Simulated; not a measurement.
# Charge state 0 of Se_O in CaO (Fm-3m), part 2 of 2

How does the lattice of CaO (Fm-3m) respond to Se_O at charge 0, and which states lie at the filling edge? The model is a cell of 54 host atoms with 1 O taken out and 1 Se put in.

Plane-wave PAW DFT, r2SCAN; relaxation and single points of a defect supercell.

So far: Starting point; Relaxing the atoms, r2SCAN.

### 3. Levels and charges at this geometry

Level of this step: plane-wave PAW DFT, r2SCAN; single point of a neutral defect supercell on the structure relaxed with r2SCAN; PAW set soft_1.

The relaxed structure is kept and the sampling changed to a 2×2×2 shifted mesh. This run also reports how far each state near the gap is spread.

The sampling is now a 2×2×2 shifted mesh.

File q0.point/input.yaml:

```yaml
crystal:
  checkpoint: "../q0.relax.run"
  host: checkpoint
basis:
  ecutwfc: 500
  xc_grid: 2
hamiltonian:
  xc: r2scan
  pseudopotentials: { kind: paw, paw: { folder: soft_1 } }
kpoints:
  mp_grid: { grid: [2, 2, 2], shift: [0.5, 0.5, 0.5] }
scf:
  occupations: { method: fermi_dirac, width: 0.01 }
  max_iter: 80
output:
  forces: true
  eigenvalues: true
  charged_corrections:
    epsilon: 3.85
    static_epsilon: 16.67
    defect_position: [0.5, 0.5, 0.5]
  eigenstates: { localisation: true }
  populations: true
  band_densities: [{ bands: [v1, v1] }, { bands: [c1, c1] }]
  write_density: true
  write_potential: true
  volumetric_format: npy
  elf: true
checkpoint:
  read: "../q0.relax.run"
  write: "../q0.point.run"
  compress: false
  write_wavefunctions: false
  write_every: 100000
```

Command:

```bash
$ dft run input.yaml --threads 4 --pin off --max-ram 15073MiB --backend cpu --events-out ev --progress --plain --runs-dir out
```

Numbers of over 12 decimals in the logs are rounded to 6 here.

The log of the run:

```text
[...]
crystal.checkpoint: the structure is that of <dir>, a `relax` run, at its step 6: its result, under r2scan at a charge of 0 e; 54 atoms read, 0 with a starting moment; crystal.structure_sha256 for this input is
[...]
Crystal: 54 atoms, lattice volume = 744.345 Å³
Basis set: ecut = 500 eV, 18883 PW (Γ), exchange–correlation on 150×150×150 points (8 copies of the dense FFT grid, shifted against one another)
Bands: 275, of which v1, the nominal top of the filled ones, is band 221 counted from 1 (220 counted from 0)
Symmetry: 1 space group operations
[...]
k-points: 4 of 8 (time reversal used)
[...]
SCF iter   6: F=-69547.888021 eV  HF=-69547.888021 eV  |F-HF|=4.80e-9  |Δ(HF+E_count)|=   1.99e-7  Δρ=2.47e-6  dr2=3.26e-8  dr2_τ=5.13e-9  ethr=2.26e-11  ⟨swp⟩=20.0  Hψ=9685  notcnv=0
SCF 1 converged in 6 iterations: F = -69547.888021 eV  dr2 = 3.26e-8
[...]
SCF converged after 6 iterations
Free energy (F): -69547.888021 eV
[...]
Internal energy: -69547.888021 eV  (E = F + TS)
E sigma→0 (E₀):  -69547.888021 eV
Fermi energy:    10.012269 eV
[...]
--- Forces (eV/Å), atoms counted from 1 ---
  atom   1  Ca    -0.00188535     0.00133960    -0.00054593
  atom   2  O     -0.00107049     0.00065918    -0.00071445
  [... 13 atoms left out ...]
  atom  16  O      0.00090299     0.00006374    -0.00065705
  [... 11 atoms left out ...]
  atom  28  Se     0.00018600    -0.00002043     0.00003157
  atom  29  Ca    -0.00562398    -0.00227740    -0.00234338
  [... 2 atoms left out ...]
  atom  32  O     -0.00059361     0.00056800     0.00100074
  atom  33  Ca    -0.00400800    -0.00148064    -0.00435123
  atom  34  O      0.00220580     0.00088277     0.00065586
  atom  35  Ca     0.00084828     0.00434687     0.00470789
  [... 9 atoms left out ...]
  atom  45  Ca    -0.00396337    -0.00277278    -0.00550966
  [... 1 atom left out ...]
  atom  47  Ca     0.00173238     0.00394978     0.00260391
  [... 3 atoms left out ...]
  atom  51  Ca     0.00301175     0.00329636     0.00105881
  [... 3 atoms left out ...]
  max |Σ_I F_I| component: 6.65e-2 eV/Å
--- Band table (eV) ---
[...]
[... further k-points left out ...]
--- Löwdin populations: 54 sites ---
  site symbol       q [e]
     0     Ca      8.3267
     1      O      7.3665
  [... 13 atoms left out ...]
    15      O      7.3657
  [... 11 atoms left out ...]
    27     Se     17.3350
    28     Ca      8.3389
  [... 2 atoms left out ...]
    31      O      7.3657
    32     Ca      8.3389
    33      O      7.3656
    34     Ca      8.3389
  [... 9 atoms left out ...]
    44     Ca      8.3389
  [... 1 atom left out ...]
    46     Ca      8.3389
  [... 3 atoms left out ...]
    50     Ca      8.3389
  [... 3 atoms left out ...]
  spilling = 0.018141 (of n_electrons = 442.000000)
--- Band densities, each state counted as filled ---
  window                                       electrons  max residual (eV)  cut levels
  bands: [v1, v1]                               2.000000             2.8e-9           1
  bands: [c1, c1]                               2.000000             2.3e-5           1
```

The job ended after 1.9 min (4 threads of Arm Neoverse V1, shared host; peak memory 4.8 GiB; 7.2 min of CPU time).

Under r2SCAN at a 2×2×2 shifted mesh the largest force component on this structure is 0.01 eV/Å.

From eigenstates.tsv, first k-point; energies on the run's zero. The participation number counts the atoms that a state is spread over, of 54; bands count from 0.

```
spin  band  energy (eV)  occupation  participation  largest share on  share
both   215        7.382        2.00           21.9                O8   0.07
both   216        7.481        2.00           21.3                O8   0.07
both   217        7.481        2.00           21.2               O20   0.07
both   218        7.858        2.00            5.3              Se28   0.41
both   219        7.972        2.00            6.0              Se28   0.38
both   220        7.972        2.00            6.0              Se28   0.38
both   221       12.268        0.00           46.0              Ca29   0.03
both   222       12.268        0.00           46.0              Ca33   0.03
both   223       12.367        0.00           45.1              Ca29   0.03
both   224       12.723        0.00           44.6              Ca33   0.03
both   225       12.723        0.00           44.6              Ca29   0.03
```

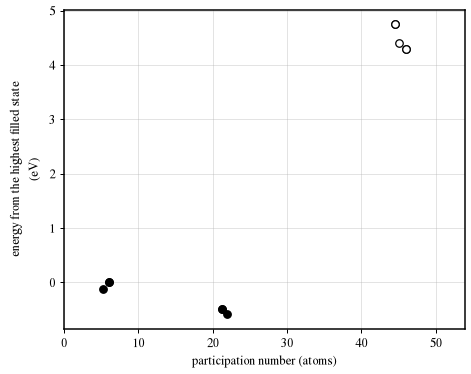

States next to the filling edge at the first k-point: energy against spread. Filled marks are occupied, open marks empty.

Under r2SCAN at the first k-point of a 2×2×2 shifted mesh, the highest filled state is spread over 6 of 54 atoms, and the lowest empty one, 4.30 eV above it, is spread over 46 of 54 atoms.

Löwdin populations of the atoms near the centre, and their excess over far atoms of the same element, which can also hold differences between inequivalent host sites (the log counts sites from 0):

```
atom  distance from the centre (Å)  electrons  excess
Se28                          0.01     17.335       -
Ca33                          2.60      8.339   0.005
Ca35                          2.60      8.339   0.005
Ca51                          2.60      8.339   0.005
Ca29                          2.61      8.339   0.005
Ca45                          2.61      8.339   0.005
Ca47                          2.61      8.339   0.005
 O16                          3.43      7.366  -0.004
```

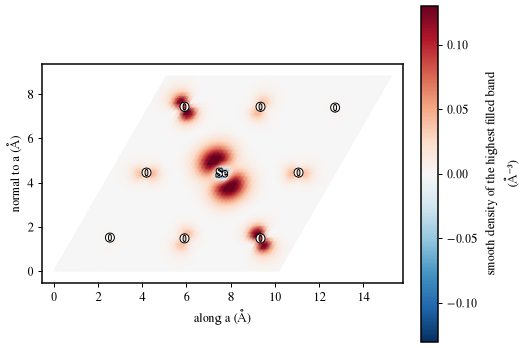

Smooth density of the highest filled band in the ac plane at fractional y = 0.500, through the centre, with atoms of O and Se within 0.45 Å of it.

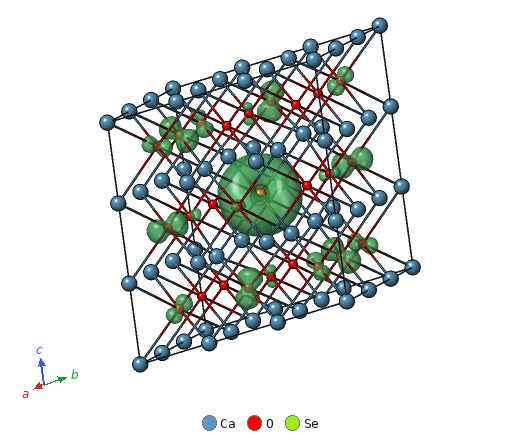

Surfaces of smooth density of the highest filled band = ±0.034 Å⁻³, which hold about 50 % of the integral of its size. The two colours are the two signs. Bonds to atoms that aren't drawn are left out.

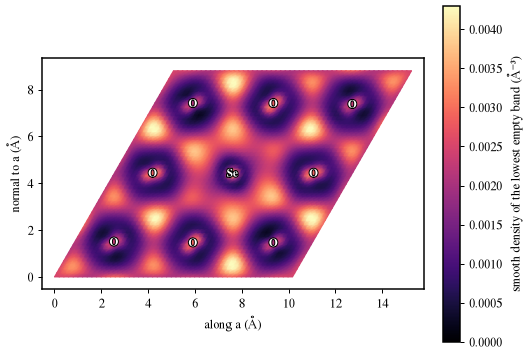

Smooth density of the lowest empty band in the ac plane at fractional y = 0.500, through the centre, with atoms of O and Se within 0.45 Å of it.

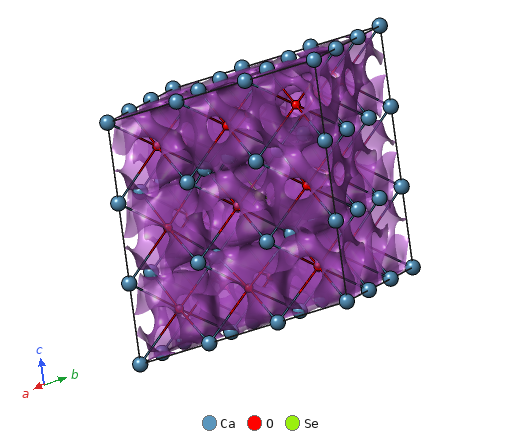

Surface of smooth density of the lowest empty band = 0.0026 Å⁻³, which holds about 70 % of the integral of its size. Bonds to atoms that aren't drawn are left out.

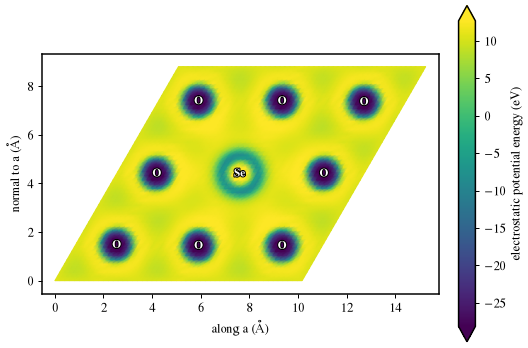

Electrostatic potential energy in the ac plane at fractional y = 0.500, through the centre, with atoms of O and Se within 0.45 Å of it. With pseudopotentials it is smooth inside the atoms' cores, unlike the true potential.

From the caveats of place-levels on the r2SCAN run of this state at a 2×2×2 shifted mesh, each cut to its opening words:

- charge 0: its alignment with the host at atomic sites is doubtful: the cell is too small to show whether the defect's potential has decayed: take a larger one

### 4. Results

```
charge                                                                 : 0
total moment                                                           : none, the run has no spin polarisation
energy gained in the first finished relaxation of this state as set up : 3.50 eV, from the randomly displaced start
largest displacement from the ideal sites                              : 0.21 Å
neighbours of Se28                                                     : Ca 2.60, Ca 2.60, Ca 2.60, Ca 2.60, Ca 2.60, Ca 2.60 Å
move of Se28 off its site                                              : 0.00 Å
highest filled state at the first k-point                              : spread over 6 of 54 atoms
lowest empty state at the first k-point                                : 4.30 eV above it, spread over 46 of 54 atoms
```

At charge 0 the cell relaxes by 3.50 eV from its start (a figure that depends in part on that start) in its first finished relaxation; after the last one (r2SCAN) atoms stand up to 0.21 Å from the ideal sites; at the first k-point the highest filled state is spread over 6 of 54 atoms and the lowest empty one lies 4.30 eV above it. place-levels (r2SCAN) holds charge 0 at 0 μB, and puts (+1/0) at 0.00 eV and (0/−1) at 4.23 eV (with band filling) above the valence top, with a gap of 4.20 eV. The energy fell by 3.498 eV from the randomly displaced start; against the sites as typed, Ca33 ends farthest off, by 0.21 Å, once the mean shift is taken out. What this leaves open: r2SCAN makes the gap too small and tends to spread out bound carriers.

[Logs are printed without paths, hosts, clocks, repeated set-up lines and the standing remarks that a program may print on its own settings, such as how far it seeks lower states.]

[Hosts, paths, dates, database ids (printed as entryN), source tags and the programs' standing remarks are cut or masked in the printed files.]

[A defect's name tells the site on which it was built; relaxed atoms can leave that site.]

[For some hosts the program warned that the k-mesh of the response run may be too coarse for force constants and the static dielectric constant; such warnings are not shown here.]
